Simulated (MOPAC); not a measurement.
# C6H4F2 (1,3-difluorobenzene) at RM1

What is the adiabatic ionisation energy of C6H4F2 (1,3-difluorobenzene) at RM1? 

Program for the calculation: MOPAC 23.2.5.

6 further runs of the same task are left out: 6 set aside as unsound or not needed.

**What was measured.**

From NIST CCCBDB, for the gas: dipole moment 1.58 D.

CRC Handbook of Chemistry and Physics quotes, for the gas at 298.15 K: heat of formation -73.9 kcal/mol.

The runs below are set against these values where they give the same quantity.

### Step 1. The molecule

C6H4F2 has 12 atoms, charge 0, and is taken as a singlet. SMILES: `Fc1cccc(F)c1`. All atoms were displaced at random from a relaxed shape. The run starts from this shape.

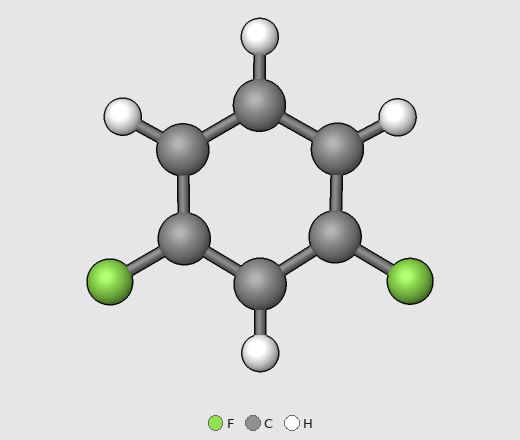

The structure, seen from a chosen angle (fluorine green, carbon grey, hydrogen white).

### Step 2. A geometry optimisation at RM1

Contents of mol.mop:

```
RM1 EF GRADIENTS CYCLES=300 GNORM=0.01 SINGLET BONDS DISP AUX(PRECISION=6) T=10M THREADS=1


F      0.632356    -1.625243     2.069279
C      0.339448    -0.798149     1.025200
C      1.310895     0.032469     0.540105
C      0.978502     0.879144    -0.523710
C     -0.295153     0.854379    -1.069623
C     -1.246193    -0.001693    -0.530008
F     -2.480330    -0.023380    -1.060267
C     -0.952305    -0.847294     0.523959
H      2.278373     0.015757     0.980994
H      1.729264     1.515891    -0.937043
H     -0.556869     1.493388    -1.890691
H     -1.700088    -1.502768     0.934933
```

Run with:

```console
$ mopac mol.mop
```

mol.out:

```text
MOPAC v23.2.5
RM1 CALCULATION RESULTS

 *  RM1        - The RM1 Hamiltonian to be used
 *  SINGLET    - SPIN STATE DEFINED AS A SINGLET
 *  EF         - USE EF ROUTINE FOR MINIMUM SEARCH
 *  THREADS=1  - MULTI-THREADING NOT USED
 *  CYCLES=    - DO A MAXIMUM OF 300 STEPS
 *  GNORM      - EXIT WHEN GRADIENT NORM DROPS BELOW 0.010
 *  AUX        - OUTPUT AUXILIARY INFORMATION
 *  GRADIENTS  - ALL GRADIENTS TO BE PRINTED
 *  DISP       - PRINT DISPERSION AND HYDROGEN BOND ENERGIES
 *  BONDS      - FINAL BOND-ORDER MATRIX TO BE PRINTED
RM1 EF GRADIENTS CYCLES=300 GNORM=0.01 SINGLET BONDS DISP AUX(PRECISION=6) T=10M THREADS=1

   ATOM   CHEMICAL          X               Y               Z
  NUMBER   SYMBOL      (ANGSTROMS)     (ANGSTROMS)     (ANGSTROMS)

     1       F          0.63235600  *  -1.62524300  *   2.06927900  *
     2       C          0.33944800  *  -0.79814900  *   1.02520000  *
     3       C          1.31089500  *   0.03246900  *   0.54010500  *
     4       C          0.97850200  *   0.87914400  *  -0.52371000  *
     5       C         -0.29515300  *   0.85437900  *  -1.06962300  *
     6       C         -1.24619300  *  -0.00169300  *  -0.53000800  *
     7       F         -2.48033000  *  -0.02338000  *  -1.06026700  *
     8       C         -0.95230500  *  -0.84729400  *   0.52395900  *
     9       H          2.27837300  *   0.01575700  *   0.98099400  *
    10       H          1.72926400  *   1.51589100  *  -0.93704300  *
    11       H         -0.55686900  *   1.49338800  *  -1.89069100  *
    12       H         -1.70008800  *  -1.50276800  *   0.93493300  *

          CARTESIAN COORDINATES

    NO.       ATOM           X           Y           Z

     1         F          0.6324     -1.6252      2.0693
     2         C          0.3394     -0.7981      1.0252
     3         C          1.3109      0.0325      0.5401
     4         C          0.9785      0.8791     -0.5237
     5         C         -0.2952      0.8544     -1.0696
     6         C         -1.2462     -0.0017     -0.5300
     7         F         -2.4803     -0.0234     -1.0603
     8         C         -0.9523     -0.8473      0.5240
     9         H          2.2784      0.0158      0.9810
    10         H          1.7293      1.5159     -0.9370
    11         H         -0.5569      1.4934     -1.8907
    12         H         -1.7001     -1.5028      0.9349

           Empirical Formula: C6 H4 F2  =    12 atoms

      MOLECULAR POINT GROUP   :   C2v

 SINGLET STATE CALCULATION

      RHF CALCULATION, NO. OF DOUBLY OCCUPIED LEVELS = 21

          Geometry optimization using EF

          DIAGONAL MATRIX USED AS START HESSIAN

 CYCLE:     1 TIME:   0.008 TIME LEFT: 10.00M  GRAD.:   125.336 HEAT: -65.38870
 CYCLE:     2 TIME:   0.004 TIME LEFT: 10.00M  GRAD.:    61.569 HEAT: -67.62804
 CYCLE:     3 TIME:   0.004 TIME LEFT: 10.00M  GRAD.:    64.036 HEAT: -67.93412
 CYCLE:     4 TIME:   0.000 TIME LEFT: 10.00M  GRAD.:    28.089 HEAT: -68.55285
 CYCLE:     5 TIME:   0.004 TIME LEFT: 10.00M  GRAD.:    25.531 HEAT: -68.59957
 CYCLE:     6 TIME:   0.004 TIME LEFT: 10.00M  GRAD.:    23.709 HEAT: -68.65072
 CYCLE:     7 TIME:   0.000 TIME LEFT: 10.00M  GRAD.:    25.684 HEAT: -68.66847
 CYCLE:     8 TIME:   0.004 TIME LEFT: 10.00M  GRAD.:     9.131 HEAT: -68.77233
 CYCLE:     9 TIME:   0.004 TIME LEFT: 10.00M  GRAD.:     5.970 HEAT: -68.78753
 CYCLE:    10 TIME:   0.000 TIME LEFT: 10.00M  GRAD.:     4.290 HEAT: -68.80095
 CYCLE:    11 TIME:   0.004 TIME LEFT: 10.00M  GRAD.:     4.700 HEAT: -68.80546
 CYCLE:    12 TIME:   0.000 TIME LEFT: 10.00M  GRAD.:     2.601 HEAT: -68.81121
 CYCLE:    13 TIME:   0.004 TIME LEFT: 10.00M  GRAD.:     6.668 HEAT: -68.80408
 CYCLE:    14 TIME:   0.000 TIME LEFT: 10.00M  GRAD.:     3.989 HEAT: -68.81010
 CYCLE:    15 TIME:   0.004 TIME LEFT: 10.00M  GRAD.:     4.963 HEAT: -68.80676
 CYCLE:    16 TIME:   0.000 TIME LEFT: 10.00M  GRAD.:     1.351 HEAT: -68.81355
 CYCLE:    17 TIME:   0.004 TIME LEFT: 10.00M  GRAD.:     1.936 HEAT: -68.81337
 CYCLE:    18 TIME:   0.000 TIME LEFT: 10.00M  GRAD.:     0.519 HEAT: -68.81400
 CYCLE:    19 TIME:   0.004 TIME LEFT: 10.00M  GRAD.:     0.781 HEAT: -68.81394
 CYCLE:    20 TIME:   0.000 TIME LEFT: 10.00M  GRAD.:     0.301 HEAT: -68.81414
 CYCLE:    21 TIME:   0.004 TIME LEFT: 10.00M  GRAD.:     0.406 HEAT: -68.81416
 CYCLE:    22 TIME:   0.000 TIME LEFT: 10.00M  GRAD.:     0.187 HEAT: -68.81420
 CYCLE:    23 TIME:   0.004 TIME LEFT: 10.00M  GRAD.:     0.130 HEAT: -68.81421
 CYCLE:    24 TIME:   0.000 TIME LEFT: 10.00M  GRAD.:     0.107 HEAT: -68.81422
 CYCLE:    25 TIME:   0.004 TIME LEFT: 10.00M  GRAD.:     0.083 HEAT: -68.81423
 CYCLE:    26 TIME:   0.000 TIME LEFT: 10.00M  GRAD.:     0.052 HEAT: -68.81424
 CYCLE:    27 TIME:   0.004 TIME LEFT: 10.00M  GRAD.:     0.044 HEAT: -68.81424
 CYCLE:    28 TIME:   0.000 TIME LEFT: 10.00M  GRAD.:     0.038 HEAT: -68.81424
 CYCLE:    29 TIME:   0.004 TIME LEFT: 10.00M  GRAD.:     0.035 HEAT: -68.81424
 CYCLE:    30 TIME:   0.000 TIME LEFT: 10.00M  GRAD.:     0.031 HEAT: -68.81423
 CYCLE:    31 TIME:   0.004 TIME LEFT: 10.00M  GRAD.:     0.032 HEAT: -68.81423
 CYCLE:    32 TIME:   0.000 TIME LEFT: 10.00M  GRAD.:     0.029 HEAT: -68.81423
 CYCLE:    33 TIME:   0.004 TIME LEFT: 10.00M  GRAD.:     0.028 HEAT: -68.81422
 CYCLE:    34 TIME:   0.000 TIME LEFT: 10.00M  GRAD.:     0.027 HEAT: -68.81423
 CYCLE:    35 TIME:   0.004 TIME LEFT: 10.00M  GRAD.:     0.026 HEAT: -68.81423
 CYCLE:    36 TIME:   0.000 TIME LEFT: 10.00M  GRAD.:     0.026 HEAT: -68.81423

 HEAT OF FORMATION IS ESSENTIALLY STATIONARY

 -------------------------------------------------------------------------------
 RM1 EF GRADIENTS CYCLES=300 GNORM=0.01 SINGLET BONDS DISP AUX(PRECISION=6) T=10M THREADS=1

     GEOMETRY OPTIMISED USING EIGENVECTOR FOLLOWING (EF).
     SCF FIELD WAS ACHIEVED

                              RM1 CALCULATION

          FINAL HEAT OF FORMATION =        -68.81423 KCAL/MOL =    -287.91873 KJ/MOL

          TOTAL ENERGY            =     -41102.21919 KCAL/MOL = ELECTRONIC ENERGY + CORE-CORE REPULSION
          ENERGY OF ATOMS         =      41033.40496 KCAL/MOL
                              SUM =        -68.81423 KCAL/MOL
          DISPERSION ENERGY       =          0.00000 KCAL/MOL
                              SUM =        -68.81423 KCAL/MOL = FINAL HEAT OF FORMATION

          TOTAL ENERGY            =      -1782.36092 EV
          ELECTRONIC ENERGY       =      -6064.01998 EV
          CORE-CORE REPULSION     =       4281.65906 EV
          COSMO AREA              =        134.39 SQUARE ANGSTROMS
          COSMO VOLUME            =        125.14 CUBIC ANGSTROMS

          GRADIENT NORM           =          0.02570          =       0.00742 PER ATOM
          IONIZATION POTENTIAL    =          9.713302 EV
          HOMO LUMO ENERGIES (EV) =         -9.713 -0.025
          NO. OF FILLED LEVELS    =         21
          MOLECULAR WEIGHT        =        114.0944         POINT GROUP:  C2v

          MOLECULAR DIMENSIONS (Angstroms)

            Atom       Atom       Distance
            H     9    F     7     5.19687
            H    11    F     1     4.50219
            H    12    F     7     0.00219

          SCF CALCULATIONS        =         44

          WALL-CLOCK TIME         =      0.090 SECONDS
          COMPUTATION TIME        =      0.054 SECONDS

       FINAL  POINT  AND  DERIVATIVES

   PARAMETER     ATOM    TYPE            VALUE        GRADIENT
      1          1  F    CARTESIAN X     0.635968     -0.000497  KCAL/ANGSTROM
      2          1  F    CARTESIAN Y    -1.614812     -0.013360  KCAL/ANGSTROM
      3          1  F    CARTESIAN Z     2.062964     -0.010160  KCAL/ANGSTROM
      4          2  C    CARTESIAN X     0.329106     -0.001045  KCAL/ANGSTROM
      5          2  C    CARTESIAN Y    -0.818045     -0.004766  KCAL/ANGSTROM
      6          2  C    CARTESIAN Z     1.049039     -0.003124  KCAL/ANGSTROM
      7          3  C    CARTESIAN X     1.310639     -0.001167  KCAL/ANGSTROM
      8          3  C    CARTESIAN Y     0.036455     -0.000483  KCAL/ANGSTROM
      9          3  C    CARTESIAN Z     0.535720      0.003664  KCAL/ANGSTROM
     10          4  C    CARTESIAN X     0.981597     -0.000205  KCAL/ANGSTROM
     11          4  C    CARTESIAN Y     0.868588      0.006935  KCAL/ANGSTROM
     12          4  C    CARTESIAN Z    -0.525831      0.007886  KCAL/ANGSTROM
     13          5  C    CARTESIAN X    -0.293855      0.001176  KCAL/ANGSTROM
     14          5  C    CARTESIAN Y     0.861482      0.006071  KCAL/ANGSTROM
     15          5  C    CARTESIAN Z    -1.074309      0.005227  KCAL/ANGSTROM
     16          6  C    CARTESIAN X    -1.251562      0.000849  KCAL/ANGSTROM
     17          6  C    CARTESIAN Y    -0.005118      0.002624  KCAL/ANGSTROM
     18          6  C    CARTESIAN Z    -0.537067     -0.000366  KCAL/ANGSTROM
     19          7  F    CARTESIAN X    -2.471443      0.002348  KCAL/ANGSTROM
     20          7  F    CARTESIAN Y    -0.017160      0.004192  KCAL/ANGSTROM
     21          7  F    CARTESIAN Z    -1.055480     -0.003504  KCAL/ANGSTROM
     22          8  C    CARTESIAN X    -0.966589     -0.000016  KCAL/ANGSTROM
     23          8  C    CARTESIAN Y    -0.860589     -0.004123  KCAL/ANGSTROM
     24          8  C    CARTESIAN Z     0.529549     -0.005212  KCAL/ANGSTROM
     25          9  H    CARTESIAN X     2.316528     -0.001831  KCAL/ANGSTROM
     26          9  H    CARTESIAN Y     0.046737     -0.000367  KCAL/ANGSTROM
     27          9  H    CARTESIAN Z     0.964113      0.001656  KCAL/ANGSTROM
     28         10  H    CARTESIAN X     1.740863      0.000358  KCAL/ANGSTROM
     29         10  H    CARTESIAN Y     1.542183      0.003180  KCAL/ANGSTROM
     30         10  H    CARTESIAN Z    -0.937411      0.004188  KCAL/ANGSTROM
     31         11  H    CARTESIAN X    -0.547370     -0.000121  KCAL/ANGSTROM
     32         11  H    CARTESIAN Y     1.519121      0.002559  KCAL/ANGSTROM
     33         11  H    CARTESIAN Z    -1.910150      0.003051  KCAL/ANGSTROM
     34         12  H    CARTESIAN X    -1.724344      0.000151  KCAL/ANGSTROM
     35         12  H    CARTESIAN Y    -1.533507     -0.002461  KCAL/ANGSTROM
     36         12  H    CARTESIAN Z     0.939691     -0.003308  KCAL/ANGSTROM

   ATOM   CHEMICAL          X               Y               Z
  NUMBER   SYMBOL      (ANGSTROMS)     (ANGSTROMS)     (ANGSTROMS)

     1       F          0.63596773  *  -1.61481154  *   2.06296382  *
     2       C          0.32910632  *  -0.81804550  *   1.04903898  *
     3       C          1.31063949  *   0.03645536  *   0.53571995  *
     4       C          0.98159690  *   0.86858786  *  -0.52583140  *
     5       C         -0.29385472  *   0.86148172  *  -1.07430923  *
     6       C         -1.25156240  *  -0.00511812  *  -0.53706715  *
     7       F         -2.47144325  *  -0.01715955  *  -1.05548015  *
     8       C         -0.96658854  *  -0.86058870  *   0.52954928  *
     9       H          2.31652805  *   0.04673738  *   0.96411322  *
    10       H          1.74086271  *   1.54218275  *  -0.93741116  *
    11       H         -0.54737034  *   1.51912114  *  -1.91014990  *
    12       H         -1.72434352  *  -1.53350651  *   0.93969085  *

                             CARTESIAN COORDINATES

   1    F        0.635967734    -1.614811538     2.062963819
   2    C        0.329106317    -0.818045496     1.049038979
   3    C        1.310639490     0.036455356     0.535719949
   4    C        0.981596899     0.868587863    -0.525831398
   5    C       -0.293854721     0.861481721    -1.074309232
   6    C       -1.251562403    -0.005118119    -0.537067150
   7    F       -2.471443255    -0.017159548    -1.055480149
   8    C       -0.966588542    -0.860588703     0.529549284
   9    H        2.316528050     0.046737384     0.964113225
  10    H        1.740862713     1.542182748    -0.937411158
  11    H       -0.547370338     1.519121137    -1.910149904
  12    H       -1.724343522    -1.533506509     0.939690845

           Empirical Formula: C6 H4 F2  =    12 atoms

      MOLECULAR POINT GROUP   :   C2v

                  EIGENVALUES
 -42.34426 -42.20590 -36.46267 -30.11767 -29.35844 -23.32896 -23.17931 -19.77628
 -18.51393 -17.72175 -17.38503 -17.22580 -16.97443 -16.42568 -15.03401 -14.38460
 -13.26064 -13.00559 -12.70322 -10.08514  -9.71330  -0.02479   0.00265   2.34975
   3.30438   3.71249   3.71676   3.83606   4.01833   4.35403   4.82247   4.96994
   5.07678   5.20572   5.40235   5.93058

              NET ATOMIC CHARGES AND DIPOLE CONTRIBUTIONS

  ATOM NO.   TYPE          CHARGE      No. of ELECS.   s-Pop       p-Pop
    1          F          -0.164649        7.1646     1.90914     5.25551
    2          C           0.241105        3.7589     1.15074     2.60815
    3          C          -0.217475        4.2175     1.18280     3.03467
    4          C          -0.005544        4.0055     1.17425     2.83130
    5          C          -0.217500        4.2175     1.18278     3.03472
    6          C           0.241104        3.7589     1.15074     2.60816
    7          F          -0.164646        7.1646     1.90914     5.25551
    8          C          -0.259207        4.2592     1.18437     3.07484
    9          H           0.138866        0.8611     0.86113
   10          H           0.112252        0.8877     0.88775
   11          H           0.138862        0.8611     0.86114
   12          H           0.156831        0.8432     0.84317
 DIPOLE           X         Y         Z       TOTAL
 POINT-CHG.     1.318     1.168    -0.715     1.901
 HYBRID        -0.172    -0.153     0.093     0.248
 SUM            1.146     1.015    -0.622     1.653

          ATOMIC ORBITAL ELECTRON POPULATIONS

     Atom    s        px        py        pz
    1  F   1.90914   1.94037   1.72817   1.58696
    2  C   1.15074   0.91076   0.86920   0.82819
    3  C   1.18280   1.00708   1.01071   1.01688
    4  C   1.17425   0.95153   0.94956   0.93021
    5  C   1.18278   0.95248   1.03566   1.04658
    6  C   1.15074   0.77868   0.92936   0.90012
    7  F   1.90914   1.43039   1.96034   1.86478
    8  C   1.18437   0.98862   1.06377   1.02245
    9  H   0.86113
   10  H   0.88775
   11  H   0.86114
   12  H   0.84317

          BONDING CONTRIBUTION OF EACH M.O.

  0.7282  0.6666  1.6110  1.7012  1.5769  1.6859  1.5793  1.5443  1.0512  0.5282
  0.3364  1.8618  1.7685  0.4176  2.0582  1.3021  1.9728  1.6657  1.9651  1.8557
  1.7892 -2.0477 -2.0727 -2.0548 -2.1743 -2.1324 -1.8781 -1.8656 -1.9542 -2.0883
 -1.9007 -1.9401 -1.9858 -1.8428 -1.8710 -1.8574

            (VALENCIES)   BOND ORDERS

     1  F     (1.097)     2  C 0.996     8  C 0.039     3  C 0.038

     2  C     (3.888)     8  C 1.382     3  C 1.372     1  F 0.996     5  C 0.105

     3  C     (3.944)     4  C 1.427     2  C 1.372     9  H 0.958     6  C 0.105     1  F 0.038     8  C 0.013

     4  C     (3.950)     3  C 1.427     5  C 1.427    10  H 0.963     8  C 0.102

     5  C     (3.944)     4  C 1.427     6  C 1.373    11  H 0.958     2  C 0.105     7  F 0.038     8  C 0.013

     6  C     (3.888)     8  C 1.382     5  C 1.373     7  F 0.996     3  C 0.105

     7  F     (1.097)     6  C 0.996     8  C 0.039     5  C 0.038

     8  C     (3.934)     2  C 1.382     6  C 1.382    12  H 0.953     4  C 0.102     1  F 0.039     7  F 0.039
                          5  C 0.013     3  C 0.013

     9  H     (0.981)     3  C 0.958

    10  H     (0.987)     4  C 0.963

    11  H     (0.981)     5  C 0.958

    12  H     (0.975)     8  C 0.953

 *                    *
 * JOB ENDED NORMALLY *
 *                    *

 TOTAL JOB TIME:             0.09 SECONDS

 == MOPAC DONE ==
```

Run time: 0.12 s. Hardware: 1 thread of AMD EPYC 9R45 (Zen 5), shared host.

The path in brief:

```csv
step,energy from the first frame kept (eV),largest force (eV/Å)
0,0.0000,3.6618
2,-0.1104,1.2289
4,-0.1392,0.5742
6,-0.1422,0.5777
8,-0.1474,0.1312
10,-0.1482,0.1185
12,-0.1481,0.1501
14,-0.1482,0.1081
16,-0.1485,0.0469
18,-0.1485,0.0169
20,-0.1485,0.0098
22,-0.1485,0.0029
24,-0.1485,0.0016
26,-0.1485,0.0011
28,-0.1485,0.0009
30,-0.1485,0.0007
32,-0.1485,0.0006
34,-0.1485,0.0007
35,-0.1485,0.0007
```

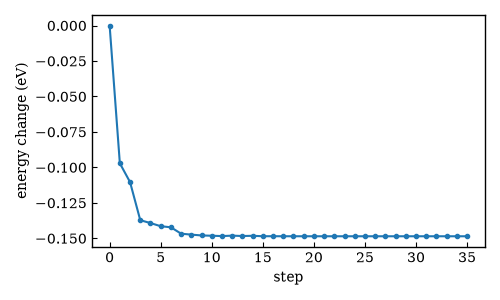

Energy along the run.

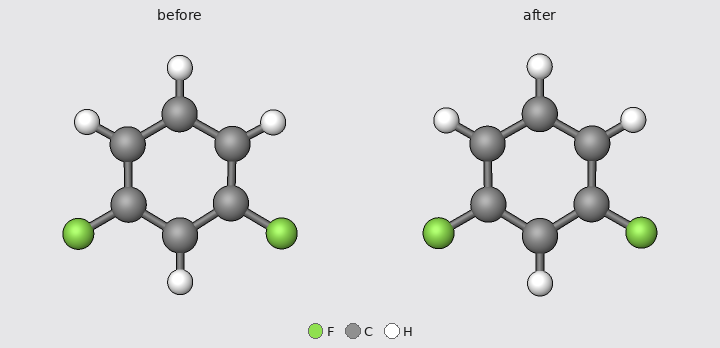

Before and after, at one scale.

After the run. Bond lengths: F1–C2 1.326 Å, C2–C3 1.399 Å, C3–C4 1.388 Å, C4–C5 1.388 Å, C5–C6 1.399 Å, C6–F7 1.326 Å, C2–C8 1.397 Å, C6–C8 1.397 Å, C3–H9 1.093 Å, C4–H10 1.095 Å, C5–H11 1.093 Å, C8–H12 1.093 Å. Some angles: F1–C2–C3 119.0°, F1–C2–C8 118.7°, C3–C2–C8 122.2°, C2–C3–C4 118.7°, C3–C4–C5 121.1°, C4–C5–C6 118.7°, C5–C6–F7 119.0°, C5–C6–C8 122.2°, F7–C6–C8 118.7°, C2–C8–C6 117.0°.

(Part 1 of 2 ends here.)
